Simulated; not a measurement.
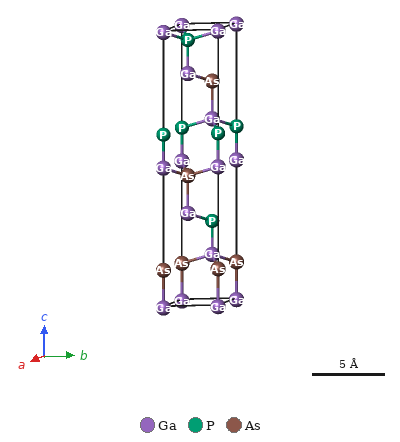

The structure as given in the input (ball-and-stick view of the cell 3 times as large as that of the calculation, set on its symmetry axes, seen slightly off an axis).

Single-point calculation, with input and output: Ga$_{2}$AsP

System: Ga$_{2}$AsP (4 atoms in the cell).
Method: DFT PBE, scalar-relativistic, plane waves, PAW, PAW set soft_1, no spin polarisation.

The structure derives from a Materials Project entry. Figures and captions count atoms from 1; the log counts them from 0 in places.

Input:
```yaml
crystal:
  lattice:
    - [1.9485971863, 1.12502311, 6.4980099556]
    - [-1.9485971863, 1.12502311, 6.4980099556]
    - [0.0, -2.2500462201, 6.4980099556]
  atoms:
    - { symbol: Ga, position: [0.9937130678, 0.9937130678, 0.9937130678] }
    - { symbol: Ga, position: [0.5012299392, 0.5012299392, 0.5012299392] }
    - { symbol: P, position: [0.6228677267, 0.6228677267, 0.6228677267] }
    - { symbol: As, position: [0.1305507046, 0.1305507046, 0.1305507046] }
basis:
  ecutwfc: 420
kpoints:
  mp_grid: { grid: [9, 9, 9] }
hamiltonian:
  xc: pbe
  pseudopotentials: { kind: paw, paw: { folder: soft_1 } }
scf:
  occupations: { method: gaussian, width: 0.05 }
output:
  forces: true
  stress: true
  eigenvalues: true
  write_density: true
  write_potential: true
  elf: true
  volumetric_format: npy
```

Run as:
```bash
dft run input.yaml --threads 1 --pin off --max-ram 2048MiB --backend cpu --events-out ev --progress --plain --runs-dir out
```

What the program printed:
```
basis.fft_grid_basis auto: the FFT boxes are laid along the combinations [[1, -1, 0], [0, 1, 0], [0, -1, 1]] of the cell's own vectors, 3.897, 6.877 and 3.897 Å long. The dense box has 27×48×27 points. Along the cell's own vectors, as sized, it would have 48×48×48, 3.16 times as many. Of the 6 symmetry operations that the crystal satisfies within crystal.symmetry.tolerance (time reversal apart; of a slab, those that keep its plane) the dense box along the cell's own vectors carries 6, and the one as laid loses 4 of those. basis.fft_grid_basis: typed keeps the cell's own vectors: state it where this run's energies or levels are differenced outside the engine with another run's, or held beside a run that keeps those vectors. Those combinations have planes normal to reciprocal vector 3, as the cell's own vectors have. Each planar average written beside output.write_density, output.write_potential has a row for each plane of the box: 27. The volumetric files lie along those combinations, not along the cell's own vectors: a cube or XSF file states them, and fields.json those of NumPy files.
Engine: dft, x86_64-unknown-linux-gnu
Pseudopotentials: kind: paw
Pseudopotential: Ga, paw, valence charge 13, recommended cutoff 420 eV (normal), [file]
Pseudopotential: P, paw, valence charge 5, recommended cutoff 420 eV (normal), [file]
Pseudopotential: As, paw, valence charge 15, recommended cutoff 420 eV (normal), [file]
Functional definition: PBE
  parameter kappa = 0.804
  parameter beta = 0.06672455060314922
  exchange = pbe_x(kappa = kappa, mu = beta*pi^2/3)
  correlation = pbe_c(beta = beta)
Crystal: 4 atoms, lattice volume = 85.470 Å³
Basis set: ecut = 420 eV, 1719 PW (Γ), FFT grids on a1−a2, a2, −a2+a3, exchange–correlation on 54×96×54 points (8 copies of the dense FFT grid, shifted against one another)
Bands: 28, of which v1, the nominal top of the filled ones, is band 23 counted from 1 (22 counted from 0)
Symmetry: 6 space group operations
Space group: R3m (ITA 160), of the structure as read, at distance tolerance 4.4e-5 Å
k-points: 85 of 729 (time reversal used)
Non-local potential: Ga, projectors of the file, l = 0: 2, l = 1: 2, l = 2: 3, l = 3: 1
Non-local potential: P, projectors of the file, l = 0: 2, l = 1: 2, l = 2: 1
Non-local potential: As, projectors of the file, l = 0: 2, l = 1: 2, l = 2: 3, l = 3: 1
PAW form: soft (Blöchl's): semilocal exchange-correlation on the pseudo side does not see the compensation charge
PAW one-centre angular grid: Ga, 590 points (default); XC on 64 Gauss nodes
PAW one-centre angular grid: P, 110 points (default); XC on 64 Gauss nodes
PAW one-centre angular grid: As, 590 points (default); XC on 64 Gauss nodes
Initial density: superposition of atomic densities (chi_scale 0.1, normalization cell, long waves kept (reshape's long-wave potential 0.05 eV rms))
Initial wavefunctions: pseudopotential atomic-orbital guess
Functional: x = pbe(κ = 0.804, μ = 0.2195149727645171), c = pbe(β = 0.06672455060314922)
SCF iter   1: F=—  HF=-13179.455259 eV  |F-HF|=—  |Δ(HF+E_count)|=         —  Δρ=4.59e-2  dr2=1.32e0  ethr=3.10e-3  ⟨swp⟩=7.1  Hψ=11609  notcnv=0
preconditioner: auto → Resta (q_TF=auto, 2.461 Å⁻¹)  ε∞=3.8  [insulator: Δε(μ)=0.894 eV  Ē_g=14.364 eV  σ=0.050 eV  W_gap=1.00  n_scr=22 (ndim 8)  ℏωp=24.1 eV  f_vac=0.000  D(μ)=0.00/eV (n_scr^D=0)  ε∞_Penn≈3.8]
SCF iter   2: F=—  HF=-13179.246922 eV  |F-HF|=—  |Δ(HF+E_count)|=   2.08e-1  Δρ=2.54e-2  dr2=3.87e-1  ethr=2.88e-3  ⟨swp⟩=2.0  Hψ=3406  notcnv=0  defer=85
SCF iter   3: F=—  HF=-13179.185400 eV  |F-HF|=—  |Δ(HF+E_count)|=   6.15e-2  Δρ=3.60e-3  dr2=1.70e-2  ethr=8.40e-4  ⟨swp⟩=2.9  Hψ=3272  notcnv=0  defer=85
SCF iter   4: F=—  HF=-13179.187154 eV  |F-HF|=—  |Δ(HF+E_count)|=   1.75e-3  Δρ=1.81e-3  dr2=3.22e-3  ethr=3.69e-5  ⟨swp⟩=2.0  Hψ=4590  notcnv=0  defer=85
SCF iter   5: F=—  HF=-13179.186667 eV  |F-HF|=—  |Δ(HF+E_count)|=   4.87e-4  Δρ=1.05e-3  dr2=7.89e-4  ethr=7.00e-6  ⟨swp⟩=2.0  Hψ=4528  notcnv=0  defer=85
SCF iter   6: F=—  HF=-13179.187507 eV  |F-HF|=—  |Δ(HF+E_count)|=   8.40e-4  Δρ=2.41e-4  dr2=5.55e-5  ethr=1.72e-6  ⟨swp⟩=2.0  Hψ=4154  notcnv=0  defer=85
SCF iter   7: F=—  HF=-13179.187541 eV  |F-HF|=—  |Δ(HF+E_count)|=   3.41e-5  Δρ=8.71e-5  dr2=4.72e-6  ethr=1.21e-7  ⟨swp⟩=2.0  Hψ=4335  notcnv=0  defer=85
SCF iter   8: F=—  HF=-13179.187559 eV  |F-HF|=—  |Δ(HF+E_count)|=   1.81e-5  Δρ=2.50e-5  dr2=4.55e-7  ethr=1.03e-8  ⟨swp⟩=2.0  Hψ=3830  notcnv=0  defer=85
SCF iter   9: F=-13179.187561 eV  HF=-13179.187561 eV  |F-HF|=6.10e-8  |Δ(HF+E_count)|=   1.49e-6  Δρ=6.52e-6  dr2=4.42e-8  ethr=2.17e-10  ⟨swp⟩=16.4  Hψ=20223  notcnv=0
SCF 1 converged in 9 iterations: F = -13179.187561 eV  dr2 = 4.42e-8
  Residual-converged pass: ⟨swp⟩=1.0  Hψ=2722  notcnv=0  max |occ|·‖R‖ = 7.1e-9 eV (tolerance 1.0e-8 eV)  dr2=4.42e-8  dr2_onsite=8.80e-8  max |Δocc| = 5.0e-48
  greatest PAW one-centre occupation: 0.999 electrons in one spin orbital (limit 2), on the As atom at site 3 (counted from 0), in its partial waves of l = 2
SCF converged after 9 iterations
Free energy (F): -13179.187561 eV
Harris-Foulkes:  -13179.187561 eV  (|F-HF|=6.10e-8)
Internal energy: -13179.187561 eV  (E = F + TS)
E sigma→0 (E₀):  -13179.187561 eV
Fermi energy:    8.196689 eV
--- Per-component energies (eV) ---
  E_band       = -379.026871
  E_kinetic    = 391.267412
  E_local      = -5616.053974  (includes V_loc(G=0)·N_el)
  E_nonlocal   = -546.456039
  E_hartree    = 3287.122109
  E_xc         = -270.623831
  E_vxc        = -247.615919  (∫ρ·V_xc dr)
  E_paw        = -6554.838524  (= ΣΔE_a)
  E_vpaw       = -934.400328  (= ΣTr[D̂ρ^β])
  E_aug_tail   = -0.000434  (compensation charges beyond the density's cutoff)
  E_ewald      = -3869.604280
  E_smearing   = -0.000000  (= −TS)
  E_closure    = -0.000000  (closes the sum)
  Σ components = -13179.187561   (vs F -13179.187561, Δ=0.00e0)
--- Forces (eV/Å), atoms counted from 1 ---
  atom   1  Ga     0.00000000    -0.00000000     0.90548184
  atom   2  Ga     0.00000000    -0.00000000     0.56505363
  atom   3  P      0.00000000    -0.00000000     0.17354865
  atom   4  As     0.00000000     0.00000000    -1.64408762
  max |Σ_I F_I| component: 3.50e-6 eV/Å
--- Stress (GPa, compression-positive) ---
        6.017205       0.000000       0.000000
        0.000000       6.017205       0.000000
        0.000000       0.000000       0.030192
  P = ⅓ Tr σ = 4.0215 GPa (40.215 kbar)
--- Band table (eV; the first three rows and the last of 85) ---
  k-point 0: bands = ["-27.4057", "-27.4057", "-27.3953", "-27.3905", "-27.3905", "-7.2378", "-7.1863", "-7.1863", "-7.1455", "-7.1154", "-7.1154", "-7.0932", "-7.0932", "-7.0078", "-7.0078", "-5.1359", "-3.3470", "1.2263", "6.3576", "6.3576", "7.4955", "7.4955", "7.7193", "8.6741", "8.9305", "11.0427", "11.4683", "11.4683"]
  k-point 1: bands = ["-27.4057", "-27.4055", "-27.3952", "-27.3906", "-27.3905", "-7.2418", "-7.1873", "-7.1821", "-7.1471", "-7.1165", "-7.1124", "-7.0936", "-7.0905", "-7.0104", "-7.0078", "-4.9919", "-3.2443", "1.3135", "5.3657", "6.1602", "6.1685", "7.1743", "7.5225", "9.5122", "9.8512", "11.0586", "11.7148", "11.9274"]
  k-point 2: bands = ["-27.4059", "-27.4050", "-27.3948", "-27.3907", "-27.3904", "-7.2537", "-7.1958", "-7.1723", "-7.1484", "-7.1177", "-7.1060", "-7.0902", "-7.0824", "-7.0166", "-7.0073", "-4.5749", "-2.9629", "1.4587", "4.0001", "4.4074", "5.7687", "6.5465", "6.9009", "10.0251", "10.2864", "10.9057", "12.6645", "12.9218"]
  k-point 84: bands = ["-27.4057", "-27.4055", "-27.3952", "-27.3906", "-27.3905", "-7.2278", "-7.1899", "-7.1806", "-7.1640", "-7.1095", "-7.1064", "-7.0998", "-7.0977", "-7.0109", "-7.0083", "-4.5541", "-4.0129", "3.2441", "4.0570", "5.6481", "6.2460", "6.3101", "7.0246", "9.9058", "10.3449", "11.4929", "12.1866", "12.1943"]
```

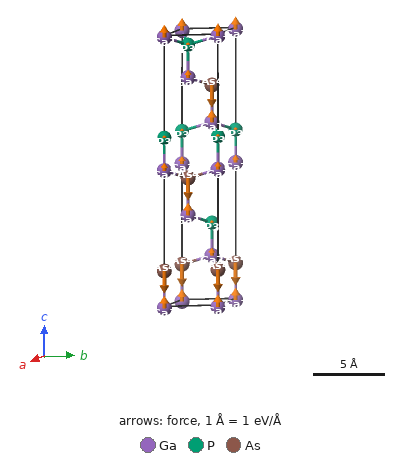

Forces on the atoms as orange arrows (ball-and-stick view of the cell 3 times as large as that of the calculation, set on its symmetry axes, seen slightly off an axis; atoms are numbered from 1 in the order of the input). The largest act on As4 (1.64 eV/Å); Ga1 (0.91 eV/Å); Ga2 (0.57 eV/Å). The geometry is not a stationary point of this energy.

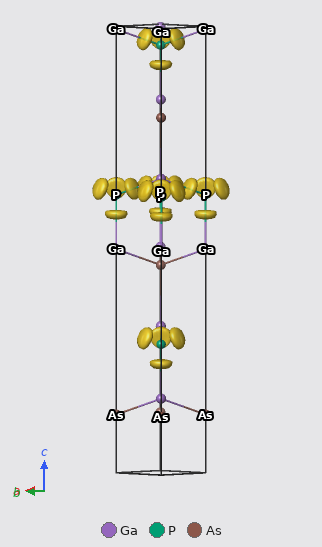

Isosurface of the ELF at 0.85 (yellow), seen at an oblique angle. Only the valence region is drawn (cores and ρ < 0.01 e/Å³ removed). Sticks mark near contacts. The outline is the cell set on symmetry axes. The ELF exceeds this value in twelve lobes of the valence shell of P pointing towards Ga, counted in one cell of 12 atoms. Along the contacts the grid gives the following. Ga–As (2.36 Å): the ELF peaks at about 0.80 between the atoms, which marks a shared electron pair. Ga–P (2.37 Å): the ELF peaks at about 0.90 between the atoms (a shared electron pair). Core electrons are frozen (PAW), so the fields are smoothed inside the atomic spheres.

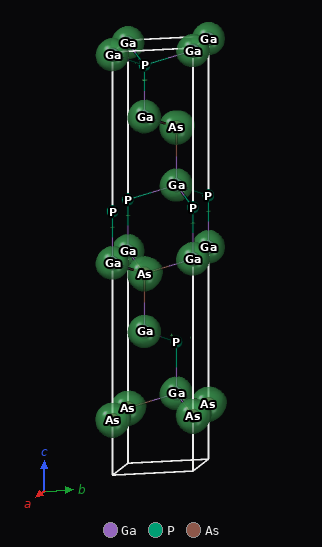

Isosurface of the valence charge density (pseudo) at 0.8 e/Å³ (green), seen slightly off an axis. Sticks mark near contacts. The outline is the cell set on symmetry axes. At this value the density breaks into separate islands; it holds about 65 % of the electrons treated as valence (semicore included). It is pinched off along the Ga–As (2.36 Å), Ga–P (2.37 Å) and Ga–As (2.67 Å) contacts. On the grid the lowest density along these lines, outside the cores, is 0.54 e/Å³ (Ga–As, 2.36 Å), 0.52 e/Å³ (Ga–P, 2.37 Å) and 0.34 e/Å³ (Ga–As, 2.67 Å).

Results in brief:

- outcome: converged
- space group (tolerance 0.01 Å): R3m (160)
- electrons treated: 46
- free energy: −13179.1876 eV
- Fermi energy: 8.197 eV
- gap on the k-point mesh: 0.95 eV
- pressure: 4.02 GPa
- largest force (length of the vector): 1.644 eV/Å
- hardware: 1 thread of Intel Xeon (Sapphire Rapids), 32 GiB of memory available, shared host
- wall time: 18 s
- peak memory: 0.48 GiB
